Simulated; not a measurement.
# V_O in CaO: formation energy and charge states

An O vacancy (V_O) in CaO (Fm3̄m), in a supercell of 54 atoms, by HSE06. Formation energies are given under Ca-rich conditions. Each straight piece belongs to one charge state, whose charge is the slope; dots mark the transition levels.

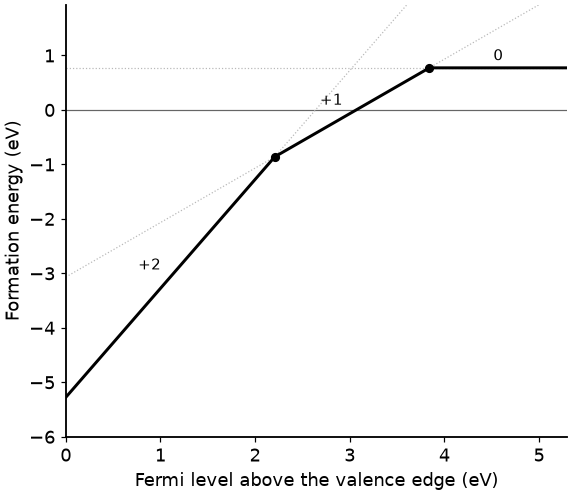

## Read from the plot

1. Which charge state is the lowest with the Fermi level 3.2 eV above the valence edge, and what does the defect cost there?
2. Where is the level ε(+1/0)?
3. Does it act as a donor or an acceptor when the Fermi level is in the middle of the gap?

## Answers

1. +1, at 0.13 eV.
2. 3.84 eV above the valence edge, which is 1.46 eV below the conduction edge.
3. As a donor: it is positively charged.

Where a line runs below zero the crystal would take up the defect until the Fermi level has moved. Charge states from +2 to −1 were run. In charge state −1 carriers would sit in a band of the host, so it is left out. Charged states carry corrections for the periodic images and the potential's zero, of up to 0.43 eV. The gap is 5.30 eV in HSE06. Compounds other than the host aren't considered in these limits.

Values given without a source come from calculations.

Wall times in the study that this comes from, which may hold more runs than are used here, all on 4 threads of Arm Neoverse V1, shared host:

| run | level | formula | atoms | charge | k-mesh | cutoff | wall time |
| --- | --- | --- | --- | --- | --- | --- | --- |
| relaxation of atoms | HSE06, spin-polarised | Ca27O26 | 53 | -1 | 1×1×1 | 420 eV | 11 min |
| relaxation of atoms | HSE06 | Ca27O26 | 53 | 0 | 1×1×1 | 420 eV | 3.1 min |
| relaxation of atoms | HSE06, spin-polarised | Ca27O26 | 53 | +1 | 1×1×1 | 420 eV | 7.2 min |
| relaxation of atoms | HSE06 | Ca27O26 | 53 | +2 | 1×1×1 | 420 eV | 3.5 min |
| SCF and fields at the nuclei, from a saved state | HSE06, spin-polarised | Ca27O26 | 53 | -1 | 1×1×1 | 420 eV | 19 min |
| SCF, from a saved state | HSE06 | Ca27O26 | 53 | 0 | 1×1×1 | 420 eV | 4.3 min |
| SCF and fields at the nuclei, from a saved state | HSE06, spin-polarised | Ca27O26 | 53 | +1 | 1×1×1 | 420 eV | 8.9 min |
| SCF, from a saved state | HSE06 | Ca27O26 | 53 | +2 | 1×1×1 | 420 eV | 4.1 min |
| SCF and bands | HSE06 | CaO | 2 | 0 | 3×3×3 | 420 eV | 4.7 min |
| place-levels (post-processing) | HSE06 | Ca27O26 | 53 | 0 | – | – | 0.25 s |

Each time is that of one step. Some steps read the files of earlier runs, which need not all be listed here.
